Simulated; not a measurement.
## P2W (Cmc2_1): vibrational entropy S against temperature, fitted and tested on a withheld row

System: P2W (Cmc2_1), 4 P and 2 W in the cell. Cell as run: a = 5.786, b = 5.786, c = 4.955 Å, angles 90.0, 90.0, 148.4°, 6 atoms. From the study “P2W (Cmc2_1): from the cell to its phonons”.

Method: DFT PBEsol, scalar-relativistic, plane waves, PAW; PAW set soft_1. Settings shared by all rows: cutoff 420 eV, 12×12×8 k-mesh, 4×4×2 q-mesh, Methfessel-Paxton occupations, smearing width 0.2 eV, PAW set soft 1. The program's warnings: phonon interpolation lacks quadrupole term. Spin-orbit coupling is left out, which can matter for the heavy elements here. A phonon run warned that its eigensolver left some bands unconverged in a pass. These are harmonic frequencies at zero temperature: anharmonic shifts, linewidths and thermal expansion are left out.

Harmonic thermodynamic functions per atom, from the density of states. Interpolated from a 4×4×2 q mesh.

Results; the value marked ? is withheld:

```tsv
temperature (K)	vibrational entropy S (J/mol-atom/K)
0	0.00
50	0.86
100	4.52
200	13.65
300	21.47
400	27.74
500	32.86
600	37.16
700	?
800	44.08
900	46.95
1000	49.53
```

**Question.** Fit the rows given and predict the vibrational entropy S at temperature = 700 K.

**Law.** At high temperature the harmonic entropy is S = 3R [ln(T/θ₀) + 1] + b/T², with kθ₀ the geometric mean of ħω, so S − 3R ln T is a straight line in 1/T² (3R = 24.943 J/(mol K), T in K). Only rows from 300 K up are used. In symbols, S − 3R ln T = c0 + c1 (10⁴/T²), with vibrational entropy S in J/mol-atom/K.

**Fit.** Least squares on 7 rows: the means are 0.0399084 for 10⁴/T² and -122.174 for S − 3R ln T; the sums about the means are Sxx = 0.00797109 and Sxy = 0.15583. So c1 = Sxy/Sxx = 19.5494 and c0 = -122.174 − c1 × 0.0399084 = -122.954.

```tsv
temperature (K)	10⁴/T²	S − 3R ln T	computed	fit	computed − fit
300	0.11111	-120.8017	21.47	21.490	-0.020
400	0.0625	-121.7075	27.74	27.715	0.025
500	0.04	-122.1535	32.86	32.841	0.019
600	0.027778	-122.4012	37.16	37.150	0.010
800	0.015625	-122.6569	44.08	44.088	-0.008
900	0.012346	-122.7249	46.95	46.962	-0.012
1000	0.01	-122.7729	49.53	49.544	-0.014
```

The intercept is 3R (1 − ln θ₀), so θ₀ = exp(1 − c0/3R) = 376 K, or 261 cm⁻¹.

**Prediction.** At temperature = 700 K, 10⁴/T² = 0.020408, the fit gives S − 3R ln T = -122.5550, so the law predicts 40.851 J/mol-atom/K. The computed value is 40.85 J/mol-atom/K, within one unit of its last digit of the prediction. The row lies between fitted rows, so this is an interpolation.

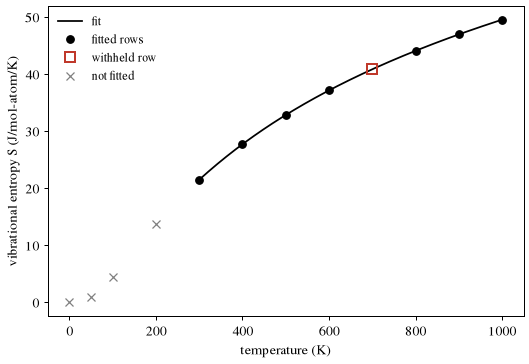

The rows, the fitted law and the withheld row.

The run (DFPT phonons, PBEsol, P2W, 6 atoms, k-mesh 12×12×8, cutoff 420 eV, q-mesh 4×4×2) took 29 s on 1 × NVIDIA GB200 (shared by up to 2 runs) with 16 threads of Arm Neoverse V2, shared host.

[Logs are printed without paths, hosts, clocks, repeated set-up lines and the standing remarks that a program may print on its own settings, such as how far it seeks lower states.]

[Hosts, paths, dates, database ids (printed as entryN), source tags and the programs' standing remarks are cut or masked in the printed files.]
